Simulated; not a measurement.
Consider BaO, space group Fm-3m.

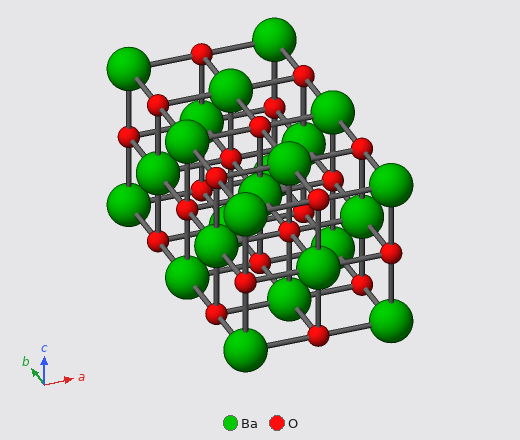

The structure (barium green, oxygen red). 1×2×1 conventional cells are drawn. Some periodic images of atoms are drawn too.

Symmetry: Fm-3m, No. 225, cubic system. Conventional cell: a = 5.500 Å, b = 5.500 Å, c = 5.500 Å, α = 90.00°, β = 90.00°, γ = 90.00°. Nearest to Ba lie 6 O at 2.75 Å. Nearest to O lie 6 Ba at 2.75 Å. Farther neighbours and most contacts between anions are not listed.

```xyz
2
Lattice="0.0000 2.7500 2.7500 2.7500 0.0000 2.7500 2.7500 2.7500 0.0000" Properties=species:S:1:pos:R:3 pbc="T T T"
Ba    0.0000    0.0000    0.0000
O     2.7500    2.7500    2.7500
```

Computed with an electronic-structure code: DFT, PBE, plane-wave PAW, default files, scalar-relativistic, ground state. Settings: cutoff 420 eV, 7×7×7 k-mesh, Fermi-Dirac occupations, smearing width 0.05 eV, k spacing 0.3 Å⁻¹, paw.

The database entry behind the starting cell differs from later determinations by our own check (about 0.7 % short), so it need not match the best structure at ambient conditions.

Give the electronic bands at this level of theory.

The 16 valence electrons fill 8 bands exactly, which allows a gap. On this path the gap is direct, 1.97 eV, with the valence top at X and the conduction bottom at X.

The electronic bands at the labelled points (eV, zero at the Fermi level; v1 is the highest filled band, c1 the lowest empty one):

```
    point      v4     v3     v2     v1    c1    c2    c3    c4
        Γ  -11.31  -1.53  -1.53  -1.53  2.67  3.71  3.71  3.71
        X  -11.93  -1.27  -1.27  -1.02  0.95  5.09  7.47  8.03
        W  -11.39  -2.46  -1.25  -1.25  3.50  3.50  5.96  8.36
        K  -11.76  -2.02  -1.85  -1.18  2.35  5.40  6.12  7.19
        Γ  -11.31  -1.53  -1.53  -1.53  2.67  3.71  3.71  3.71
        L  -11.43  -3.08  -2.59  -2.59  3.96  6.25  6.25  6.41
        U  -11.76  -2.02  -1.85  -1.18  2.35  5.40  6.12  7.19
        W  -11.39  -2.46  -1.25  -1.25  3.50  3.50  5.96  8.36
        L  -11.43  -3.08  -2.59  -2.59  3.96  6.25  6.25  6.41
        K  -11.76  -2.02  -1.85  -1.18  2.35  5.40  6.12  7.19
jump to U  -11.76  -2.02  -1.85  -1.18  2.35  5.40  6.12  7.19
        X  -11.93  -1.27  -1.27  -1.02  0.95  5.09  7.47  8.03
```

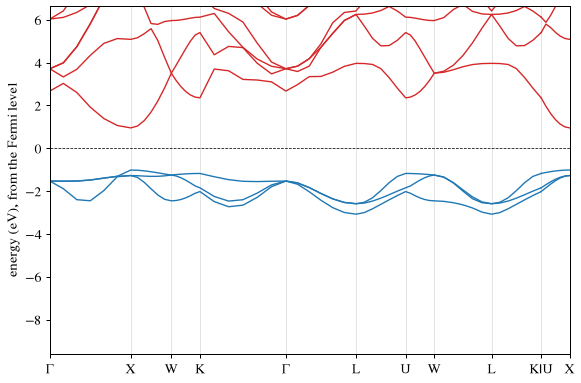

Electronic bands along the path; lines of filled and empty bands in two colours.

Cost of the run (SCF and bands, PBE, BaO, 2 atoms, k-mesh 7×7×7, cutoff 420 eV): 0.45 s of wall time on 4 threads of Intel Xeon 6975P-C (Granite Rapids), shared host.

[Logs are printed without paths, hosts, clocks, repeated set-up lines and the standing remarks that a program may print on its own settings, such as how far it seeks lower states.]

[Hosts, paths, dates, database ids (printed as entryN), source tags and the programs' standing remarks are cut or masked in the printed files.]
